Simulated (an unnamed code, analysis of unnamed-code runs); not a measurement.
# A hop of Ca in CaSeO3 (P2_1/c), charge 0

How high is the barrier when Ca changes place in CaSeO3 (P2_1/c)? The case: V_Ca hop (3.8 Å), charge 0, in a cell of 40 host atoms with 1 Ca taken out.

Main program and level: unnamed code; plane-wave PAW DFT, r2SCAN; nudged elastic band between two relaxed defect structures.

## (1) The starting structure

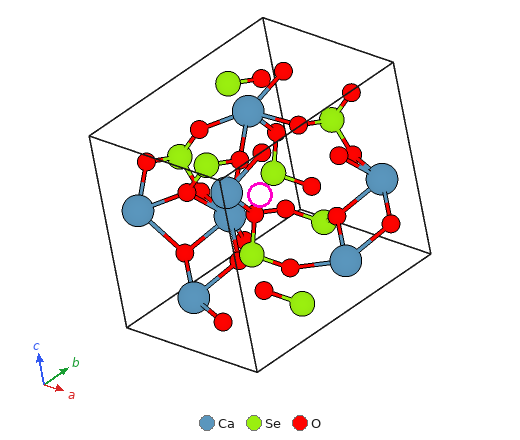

The starting structure, seen slightly off an axis (calcium blue, selenium green, oxygen red). A ring marks the middle of the ideal hop wherever no atom is near it.

The cell holds 39 atoms: 7 Ca, 8 Se and 24 O. Cell: a = 9.334 Å, b = 9.334 Å, c = 8.184 Å, α = 65.5°, β = 114.5°, γ = 86.6°. It derives from CaSeO3 (space group P2_1/c). Nearest the centre at fractional (0.439, 0.439, 0.750): O28 at 1.42 Å, O30 at 1.67 Å, Ca3 at 1.92 Å, O19 at 2.28 Å, Se15 at 2.75 Å, O20 at 2.89 Å, Se10 at 3.03 Å, O32 at 3.04 Å.

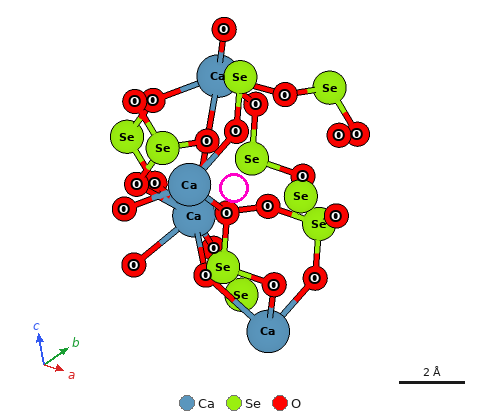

The atoms within 5 Å of the centre. A ring marks the middle of the ideal hop wherever no atom is near it. Bonds to atoms that aren't drawn are left out.

The cell's shortest repeat is 8.2 Å.

## (2) Relaxation of the start point, charge 0

A barrier is counted from a minimum, so both ends are relaxed first. Small random displacements break the symmetry of the ideal sites, so that the defect can distort if it gains by it. A width of 0.01 eV lets levels that lie close at the Fermi energy share an electron.

A first try with fixed occupations did not converge, so this run has a small smearing.

File q0.start_smeared/input.yaml:

```yaml
crystal:
  lattice:
    - [6.39837574, 6.79528022, -0.01026838]
    - [-6.39837574, 6.79528022, 0.01026838]
    - [-4.94075515, 0.0, 6.5249436]
  atoms:
    - { symbol: Ca, position: [0.3608041, 0.5109221, 0.12442367] }
    - { symbol: Ca, position: [0.8608041, 0.0109221, 0.12442367] }
    - { symbol: Ca, position: [0.2390779, 0.3891959, 0.62442367] }
    - { symbol: Ca, position: [0.7390779, 0.8891959, 0.62442367] }
    - { symbol: Ca, position: [0.2609221, 0.1108041, 0.37557633] }
    - { symbol: Ca, position: [0.7609221, 0.6108041, 0.37557633] }
    - { symbol: Ca, position: [0.1391959, 0.9890779, 0.87557633] }
    - { symbol: Se, position: [0.49135187, 0.84622359, 0.90235794] }
    - { symbol: Se, position: [0.99135187, 0.34622359, 0.90235794] }
    - { symbol: Se, position: [0.40377641, 0.75864813, 0.40235794] }
    - { symbol: Se, position: [0.90377641, 0.25864813, 0.40235794] }
    - { symbol: Se, position: [0.09622359, 0.74135187, 0.59764206] }
    - { symbol: Se, position: [0.59622359, 0.24135187, 0.59764206] }
    - { symbol: Se, position: [0.00864813, 0.65377641, 0.09764206] }
    - { symbol: Se, position: [0.50864813, 0.15377641, 0.09764206] }
    - { symbol: O, position: [0.0095043, 0.40659436, 0.68710342] }
    - { symbol: O, position: [0.5095043, 0.90659436, 0.68710342] }
    - { symbol: O, position: [0.15659436, 0.7595043, 0.81289658] }
    - { symbol: O, position: [0.65659436, 0.2595043, 0.81289658] }
    - { symbol: O, position: [0.38566368, 0.29972367, 0.48099385] }
    - { symbol: O, position: [0.88566368, 0.79972367, 0.48099385] }
    - { symbol: O, position: [0.34340564, 0.7404957, 0.18710342] }
    - { symbol: O, position: [0.84340564, 0.2404957, 0.18710342] }
    - { symbol: O, position: [0.11943843, 0.90852522, 0.43075267] }
    - { symbol: O, position: [0.61943843, 0.40852522, 0.43075267] }
    - { symbol: O, position: [0.4904957, 0.09340564, 0.31289658] }
    - { symbol: O, position: [0.9904957, 0.59340564, 0.31289658] }
    - { symbol: O, position: [0.38056157, 0.59147478, 0.56924733] }
    - { symbol: O, position: [0.88056157, 0.09147478, 0.56924733] }
    - { symbol: O, position: [0.45027633, 0.36433632, 0.98099385] }
    - { symbol: O, position: [0.95027633, 0.86433632, 0.98099385] }
    - { symbol: O, position: [0.34147478, 0.13056157, 0.93075267] }
    - { symbol: O, position: [0.84147478, 0.63056157, 0.93075267] }
    - { symbol: O, position: [0.11433632, 0.20027633, 0.51900615] }
    - { symbol: O, position: [0.61433632, 0.70027633, 0.51900615] }
    - { symbol: O, position: [0.04972367, 0.13566368, 0.01900615] }
    - { symbol: O, position: [0.54972367, 0.63566368, 0.01900615] }
    - { symbol: O, position: [0.15852522, 0.36943843, 0.06924733] }
    - { symbol: O, position: [0.65852522, 0.86943843, 0.06924733] }
basis:
  ecutwfc: 500
  xc_grid: 2
hamiltonian:
  xc: r2scan
kpoints:
  mp_grid: { grid: [1, 1, 1] }
scf:
  occupations: { method: fermi_dirac, width: 0.01 }
  max_iter: 80
output:
  forces: true
relax:
  f_tol: 0.02
  max_steps: 70
  random_displacement: { amplitude: 0.03, seed: 6800 }
```

Run with:

```
> dft run input.yaml --threads 4 --pin off --max-ram 7536MiB --backend cpu --events-out ev --progress --plain --runs-dir out
```

Numbers of over 12 decimals in the logs are rounded to 6 here.

Log:

```text
[... repeated set-up lines and file paths are left out, and long positions are rounded to six places ...]
The last accepted step is kept in <dir> (removed where the run ends without a failure and the disk answers)
Engine: dft, aarch64-unknown-linux-gnu
Pseudopotentials: kind: paw
Pseudopotential: Ca, paw, valence charge 10, recommended cutoff 500 eV (meta_gga), Ca.paw
Pseudopotential: Se, paw, valence charge 16, recommended cutoff 500 eV (meta_gga), Se.paw
Pseudopotential: O, paw, valence charge 6, recommended cutoff 500 eV (meta_gga), O.paw
Functional definition: r2SCAN
  parameter k0 = 0.174
  parameter k1 = 0.065
  parameter a1 = 4.9479
  exchange = r2scan_x(k0 = k0, k1 = k1, a1 = a1)
  correlation = r2scan_c
Crystal: 39 atoms, lattice volume = 566.703 Å³
Basis set: ecut = 500 eV, 14363 PW (Γ), exchange–correlation on 144×144×120 points (8 copies of the dense FFT grid, shifted against one another)
Bands: 210, of which v1, the nominal top of the filled ones, is band 171 counted from 1 (170 counted from 0)
Symmetry: 1 space group operations
k-points: 1
Non-local potential: Ca, projectors of the file, l = 0: 3, l = 1: 2, l = 2: 2
Non-local potential: Se, projectors of the file, l = 0: 2, l = 1: 2, l = 2: 3, l = 3: 1
Non-local potential: O, projectors of the file, l = 0: 2, l = 1: 2, l = 2: 1
PAW form: soft (Blöchl's): semilocal exchange-correlation on the pseudo side does not see the compensation charge
PAW frozen core: Ca, regenerated for the run's functional (the file was generated under x = pbe(κ = 0.804, μ = 0.219515), c = pbe(β = 0.066725))
PAW frozen core: Se, regenerated for the run's functional (the file was generated under x = pbe(κ = 0.804, μ = 0.219515), c = pbe(β = 0.066725))
PAW frozen core: O, regenerated for the run's functional (the file was generated under x = pbe(κ = 0.804, μ = 0.219515), c = pbe(β = 0.066725))
PAW one-centre angular grid: Ca, 302 points (default); XC on 160 Gauss nodes
PAW one-centre angular grid: Se, 590 points (default); XC on 160 Gauss nodes
PAW one-centre angular grid: O, 302 points (default); XC on 160 Gauss nodes
Initial density: superposition of atomic densities (neutral atoms: chi_scale 0, normalization atom), corrected by the library's trained network
Initial wavefunctions: pseudopotential atomic-orbital guess
Functional: x = r2scan, c = r2scan; τ floored in thin density (d = 2e-4 eV/Å³)
SCF iter   1: F=—  HF=-70229.792046 eV  |F-HF|=—  |Δ(HF+E_count)|=         —  Δρ=2.43e-2  dr2=4.78e0  dr2_τ=1.92e0  ethr=1.77e-3  ⟨swp⟩=6.0  Hψ=864  notcnv=0  defer=20
preconditioner: auto → Resta (q_TF=auto, 2.508 Å⁻¹)  ε∞=3.3  [insulator: Δε(μ)=0.128 eV  Ē_g=16.030 eV  σ=0.010 eV  W_gap=1.00  n_scr=150 (ndim 8)  ℏωp=24.6 eV  f_vac=0.078  D(μ)=0.68/eV (n_scr^D=0)  ε∞_Penn≈3.3]
SCF iter   2: F=—  HF=-70231.600410 eV  |F-HF|=—  |Δ(HF+E_count)|=    1.81e0  Δρ=3.30e-2  dr2=7.60e0  dr2_τ=6.82e-1  ethr=1.40e-3  ⟨swp⟩=3.0  Hψ=379  notcnv=0  defer=32
SCF iter   3: F=—  HF=-70230.689978 eV  |F-HF|=—  |Δ(HF+E_count)|=   9.10e-1  Δρ=2.18e-2  dr2=3.83e0  dr2_τ=1.58e-1  ethr=1.40e-3  ⟨swp⟩=3.0  Hψ=283  notcnv=0  defer=32
SCF iter   4: F=—  HF=-70230.428380 eV  |F-HF|=—  |Δ(HF+E_count)|=   2.62e-1  Δρ=1.83e-2  dr2=2.85e0  dr2_τ=9.88e-2  ethr=1.12e-3  ⟨swp⟩=2.0  Hψ=233  notcnv=0  defer=19
automatic band count: iteration 4 solves 198 bands in place of 210: the levels show a gap, and the empty bands left out lie too high to hold charge; the band table lists the bands solved (type scf.n_extra_bands for more)
SCF iter   5: F=—  HF=-70230.562039 eV  |F-HF|=—  |Δ(HF+E_count)|=   1.34e-1  Δρ=2.03e-2  dr2=3.37e0  dr2_τ=1.27e-1  ethr=8.34e-4  ⟨swp⟩=6.0  Hψ=199  notcnv=0  defer=19
SCF iter   6: F=—  HF=-70230.380763 eV  |F-HF|=—  |Δ(HF+E_count)|=   1.81e-1  Δρ=1.48e-2  dr2=1.80e0  dr2_τ=2.76e-2  ethr=8.34e-4  ⟨swp⟩=1.0  Hψ=228  notcnv=0  defer=19
SCF iter   7: F=—  HF=-70230.287547 eV  |F-HF|=—  |Δ(HF+E_count)|=   9.32e-2  Δρ=5.93e-3  dr2=2.89e-1  dr2_τ=1.85e-2  ethr=5.28e-4  ⟨swp⟩=2.0  Hψ=182  notcnv=0  defer=20
SCF iter   8: F=—  HF=-70230.268030 eV  |F-HF|=—  |Δ(HF+E_count)|=   1.95e-2  Δρ=4.20e-3  dr2=1.52e-1  dr2_τ=5.53e-3  ethr=8.46e-5  ⟨swp⟩=5.0  Hψ=423  notcnv=0  defer=33
automatic band count: iteration 8 solves 210 bands in place of 198: the levels no longer show a gap clear of their residuals, so the SCF keeps every band
SCF iter   9: F=—  HF=-70230.278220 eV  |F-HF|=—  |Δ(HF+E_count)|=   1.02e-2  Δρ=8.58e-3  dr2=6.22e-1  dr2_τ=2.08e-2  ethr=4.43e-5  ⟨swp⟩=2.0  Hψ=247  notcnv=0  defer=33  recentre
SCF iter  10: F=—  HF=-70230.268418 eV  |F-HF|=—  |Δ(HF+E_count)|=   9.80e-3  Δρ=3.81e-3  dr2=1.28e-1  dr2_τ=5.17e-3  ethr=4.43e-5  ⟨swp⟩=2.0  Hψ=182  notcnv=0  defer=33
SCF iter  11: F=—  HF=-70230.267248 eV  |F-HF|=—  |Δ(HF+E_count)|=   1.17e-3  Δρ=4.21e-3  dr2=1.54e-1  dr2_τ=8.05e-3  ethr=3.73e-5  ⟨swp⟩=2.0  Hψ=182  notcnv=0  defer=33
SCF iter  12: F=—  HF=-70230.267316 eV  |F-HF|=—  |Δ(HF+E_count)|=   6.78e-5  Δρ=4.31e-3  dr2=1.62e-1  dr2_τ=2.00e-3  ethr=3.73e-5  ⟨swp⟩=1.0  Hψ=177  notcnv=0  defer=33
SCF iter  13: F=—  HF=-70230.264358 eV  |F-HF|=—  |Δ(HF+E_count)|=   2.96e-3  Δρ=1.27e-3  dr2=1.41e-2  dr2_τ=1.39e-4  ethr=3.73e-5  ⟨swp⟩=1.0  Hψ=177  notcnv=0  defer=33
SCF iter  14: F=—  HF=-70230.264164 eV  |F-HF|=—  |Δ(HF+E_count)|=   1.94e-4  Δρ=5.77e-4  dr2=2.80e-3  dr2_τ=1.45e-4  ethr=4.11e-6  ⟨swp⟩=1.0  Hψ=177  notcnv=0  defer=33
SCF iter  15: F=—  HF=-70230.264382 eV  |F-HF|=—  |Δ(HF+E_count)|=   2.18e-4  Δρ=1.20e-4  dr2=8.87e-5  dr2_τ=9.55e-6  ethr=8.19e-7  ⟨swp⟩=1.0  Hψ=210  notcnv=0  defer=33
SCF iter  16: F=-70230.264381 eV  HF=-70230.264380 eV  |F-HF|=8.48e-7  |Δ(HF+E_count)|=   1.79e-6  Δρ=4.27e-5  dr2=6.73e-6  dr2_τ=7.95e-7  ethr=2.92e-9  ⟨swp⟩=3.0  Hψ=630  notcnv=0
SCF 1 converged in 16 iterations: F = -70230.264381 eV  dr2 = 6.73e-6
  greatest PAW one-centre occupation: 1.000 electrons in one spin orbital (limit 2), on the Se atom at site 11 (counted from 0), in its partial waves of l = 2
relax step   1: F+E_penalty+E_count = -70230.26438128 eV  Δ(F+E_penalty+E_count) = +0.000e0 eV  max|allowed force component| = 3.087e0 eV/Å  Δτ_max = 0.0000 Å  (16 SCF iters, dr2 threshold 1.00e-5 eV, accepted)
[... the SCF cycles and remarks between the steps are left out from here to the last step ...]
relax step   2: F+E_penalty+E_count = -70231.25532846 eV  Δ(F+E_penalty+E_count) = -9.909e-1 eV  max|allowed force component| = 1.170e0 eV/Å  Δτ_max = 0.1949 Å  (14 SCF iters, dr2 threshold 1.00e-4 eV, accepted)
[...]
SCF iter   2: F=—  HF=-70231.625092 eV  |F-HF|=—  |Δ(HF+E_count)|=   3.70e-3  Δρ=3.44e-3  dr2=1.12e-1  dr2_τ=6.12e-3  ethr=1.01e-5  ⟨swp⟩=2.0  Hψ=237  notcnv=0  defer=17
SCF iter   3: F=—  HF=-70231.623031 eV  |F-HF|=—  |Δ(HF+E_count)|=   2.06e-3  Δρ=4.77e-4  dr2=2.10e-3  dr2_τ=1.03e-4  ethr=1.01e-5  ⟨swp⟩=3.0  Hψ=191  notcnv=0  defer=17
SCF iter   4: F=—  HF=-70231.622965 eV  |F-HF|=—  |Δ(HF+E_count)|=   6.63e-5  Δρ=1.23e-4  dr2=1.20e-4  dr2_τ=3.44e-6  ethr=6.13e-7  ⟨swp⟩=1.0  Hψ=181  notcnv=0  defer=17
SCF iter   5: F=—  HF=-70231.622959 eV  |F-HF|=—  |Δ(HF+E_count)|=   6.19e-6  Δρ=7.91e-5  dr2=4.94e-5  dr2_τ=1.12e-6  ethr=3.52e-8  ⟨swp⟩=2.0  Hψ=269  notcnv=0  defer=17
SCF iter   6: F=—  HF=-70231.623210 eV  |F-HF|=—  |Δ(HF+E_count)|=   2.51e-4  Δρ=5.41e-5  dr2=2.30e-5  dr2_τ=7.30e-7  ethr=1.44e-8  ⟨swp⟩=2.0  Hψ=287  notcnv=0  defer=17
SCF iter   7: F=—  HF=-70231.623208 eV  |F-HF|=—  |Δ(HF+E_count)|=   2.51e-6  Δρ=2.15e-5  dr2=3.03e-6  dr2_τ=1.22e-7  ethr=6.72e-9  ⟨swp⟩=2.0  Hψ=251  notcnv=0  defer=17
SCF iter   8: F=—  HF=-70231.623207 eV  |F-HF|=—  |Δ(HF+E_count)|=   2.55e-7  Δρ=9.88e-6  dr2=6.52e-7  dr2_τ=2.54e-8  ethr=8.87e-10  ⟨swp⟩=2.0  Hψ=305  notcnv=0  defer=17
SCF iter   9: F=—  HF=-70231.623207 eV  |F-HF|=—  |Δ(HF+E_count)|=   5.86e-8  Δρ=7.51e-6  dr2=4.66e-7  dr2_τ=9.84e-9  ethr=1.91e-10  ⟨swp⟩=2.0  Hψ=331  notcnv=0  defer=17
SCF iter  10: F=-70231.623207 eV  HF=-70231.623207 eV  |F-HF|=6.07e-8  |Δ(HF+E_count)|=   3.99e-8  Δρ=3.14e-6  dr2=7.37e-8  dr2_τ=1.93e-9  ethr=2.92e-11  ⟨swp⟩=3.0  Hψ=596  notcnv=0
SCF 9 converged in 10 iterations: F = -70231.623207 eV  dr2 = 7.37e-8
relax step   9: F+E_penalty+E_count = -70231.62320714 eV  Δ(F+E_penalty+E_count) = -4.274e-4 eV  max|allowed force component| = 1.550e-2 eV/Å  Δτ_max = 0.0085 Å  (10 SCF iters, accepted)
SCF converged after 10 iterations
the last check of whether an eigenvalue changes by more than its tolerance under the output density was not made (final_scf_spared)
Free energy (F): -70231.623207 eV
Harris-Foulkes:  -70231.623207 eV  (|F-HF|=6.07e-8)
Internal energy: -70231.615904 eV  (E = F + TS)
E sigma→0 (E₀):  -70231.619555 eV
Entropy (-TS):   -0.007304 eV (-0.187 meV/atom)
Fermi energy:    5.529911 eV
--- Per-component energies (eV) ---
  E_band       = -4983.484037
  E_kinetic    = 7114.582785
  E_local      = -36383.790205  (includes V_loc(G=0)·N_el)
  E_nonlocal   = -3113.019957
  E_hartree    = 15793.299537
  E_xc         = -3496.875458
  E_vxc        = -4745.214816  (∫ρ·V_xc dr)
  E_paw        = -25331.023260  (= ΣΔE_a)
  E_vpaw       = 260.741494  (= ΣTr[D̂ρ^β])
  E_aug_tail   = 0.022812  (compensation charges beyond the density's cutoff)
  E_vtau       = 296.591540  (kinetic-family band-sum trace: ∫τ·v_τ [+ j·A + Jᵃ·Aᵃ] dr)
  E_ewald      = -24798.382757
  E_core_change = -16.429401  (= ΣΔE_core)
  E_smearing   = -0.007304  (= −TS)
  E_closure    = 0.000000  (closes the sum)
  Σ components = -70231.623207   (vs F -70231.623207, Δ=0.00e0)
--- Forces (eV/Å), atoms counted from 1 ---
  atom   1  Ca    -0.00192891     0.00349529     0.00035091
  atom   2  Ca     0.00061693     0.00271004    -0.00343161
  atom   3  Ca     0.00399581     0.00082616    -0.00340912
  atom   4  Ca     0.00630681    -0.00257302     0.00097207
  atom   5  Ca    -0.00350235    -0.00369811     0.00477053
  atom   6  Ca    -0.00214999     0.00473913    -0.00012152
  atom   7  Ca    -0.00150006    -0.00270368    -0.00152498
  atom   8  Se    -0.00858136     0.00274028     0.00558295
  atom   9  Se     0.00431875     0.00157512    -0.00384848
  atom  10  Se    -0.00576343    -0.00551327    -0.00252513
  atom  11  Se     0.00309733    -0.00545751    -0.00206797
  atom  12  Se    -0.00612014    -0.00356372    -0.01116858
  atom  13  Se    -0.01274427     0.01065338     0.00047369
  atom  14  Se     0.01289014     0.00612081     0.01550212
  atom  15  Se     0.00027237     0.00136146    -0.00654472
  atom  16  O     -0.00427226    -0.00293819     0.00305022
  atom  17  O      0.00664165     0.00365071    -0.00606669
  atom  18  O     -0.00154352    -0.00183396     0.00169009
  atom  19  O      0.00386603    -0.00121011    -0.00929913
  atom  20  O     -0.00316379     0.00044708     0.00501887
  atom  21  O      0.00028819    -0.00008480     0.00390224
  atom  22  O      0.00449434     0.00290740     0.00770036
  atom  23  O     -0.00054866     0.00237834     0.00284753
  atom  24  O      0.00392826    -0.00196727    -0.00182564
  atom  25  O      0.00298615    -0.00441870    -0.00115440
  atom  26  O      0.00656472    -0.00228410    -0.00004367
  atom  27  O     -0.00114190    -0.00260655    -0.00318016
  atom  28  O     -0.00097029    -0.00355792    -0.00115077
  atom  29  O      0.00027557    -0.00202583     0.00467159
  atom  30  O      0.00474644    -0.00201435     0.00083029
  atom  31  O     -0.00785232    -0.00021458    -0.00627330
  atom  32  O     -0.00414979     0.00086559    -0.00027355
  atom  33  O     -0.00219803    -0.00079784    -0.00146412
  atom  34  O      0.00280605     0.00370157     0.00190507
  atom  35  O      0.00404886     0.00167503    -0.00132016
  atom  36  O     -0.00006379    -0.00023972     0.00168922
  atom  37  O     -0.00024778     0.00082105     0.00014932
  atom  38  O     -0.00234018    -0.00197703    -0.00146247
  atom  39  O     -0.00149186     0.00098741     0.00705000
  max |Σ_I F_I| component: 1.30e-4 eV/Å
--- Relaxed structure (9 steps of the walk, 7 accepted, 0 SCFs on fresh bases) ---
  F+E_penalty+E_count = -70231.62320714 eV   max|allowed force component| = 1.550e-2 eV/Å
  atoms:
    - { symbol: Ca, position: [0.353079, 0.519452, 0.110389] }
    - { symbol: Ca, position: [0.868405, 0.004722, 0.127581] }
    - { symbol: Ca, position: [0.239830, 0.385652, 0.640516] }
    - { symbol: Ca, position: [0.739139, 0.881878, 0.621563] }
    - { symbol: Ca, position: [0.246683, 0.118385, 0.368085] }
    - { symbol: Ca, position: [0.767499, 0.608382, 0.367658] }
    - { symbol: Ca, position: [0.134048, 0.998672, 0.874762] }
    - { symbol: Se, position: [0.496284, 0.856785, 0.905513] }
    - { symbol: Se, position: [0.979865, 0.354377, 0.900992] }
    - { symbol: Se, position: [0.416198, 0.735118, 0.418555] }
    - { symbol: Se, position: [0.903358, 0.251658, 0.398588] }
    - { symbol: Se, position: [0.104530, 0.738744, 0.601535] }
    - { symbol: Se, position: [0.584762, 0.245352, 0.581384] }
    - { symbol: Se, position: [0.009511, 0.657668, 0.092543] }
    - { symbol: Se, position: [0.503293, 0.158671, 0.102189] }
    - { symbol: O, position: [0.006047, 0.413720, 0.689945] }
    - { symbol: O, position: [0.517208, 0.925273, 0.690862] }
    - { symbol: O, position: [0.155463, 0.770306, 0.805860] }
    - { symbol: O, position: [0.659319, 0.229586, 0.812001] }
    - { symbol: O, position: [0.377570, 0.302024, 0.475359] }
    - { symbol: O, position: [0.894875, 0.799369, 0.477584] }
    - { symbol: O, position: [0.330985, 0.748766, 0.183987] }
    - { symbol: O, position: [0.883103, 0.207271, 0.215289] }
    - { symbol: O, position: [0.137934, 0.895344, 0.433804] }
    - { symbol: O, position: [0.608968, 0.417710, 0.425682] }
    - { symbol: O, position: [0.480113, 0.086641, 0.316882] }
    - { symbol: O, position: [0.998226, 0.593119, 0.313780] }
    - { symbol: O, position: [0.396763, 0.561414, 0.567818] }
    - { symbol: O, position: [0.868736, 0.094400, 0.567741] }
    - { symbol: O, position: [0.426893, 0.363875, 0.984588] }
    - { symbol: O, position: [0.955593, 0.867935, 0.984129] }
    - { symbol: O, position: [0.348018, 0.121205, 0.936623] }
    - { symbol: O, position: [0.843819, 0.636499, 0.928474] }
    - { symbol: O, position: [0.114446, 0.195707, 0.542068] }
    - { symbol: O, position: [0.616664, 0.708221, 0.490065] }
    - { symbol: O, position: [0.049182, 0.142946, 0.018192] }
    - { symbol: O, position: [0.540731, 0.650676, 0.024911] }
    - { symbol: O, position: [0.146118, 0.379347, 0.070046] }
    - { symbol: O, position: [0.665232, 0.873843, 0.076320] }
```

Run time: 62 s. Hardware: 4 threads of Arm Neoverse V2, shared host; peak memory 0.94 GiB; 3.9 min of CPU time.

[end of part 1 of 3]

[Logs are printed without paths, hosts, clocks, repeated set-up lines and the standing remarks that a program may print on its own settings, such as how far it seeks lower states.]

[Hosts, paths, dates, database ids (printed as entryN), source tags and the programs' standing remarks are cut or masked in the printed files.]
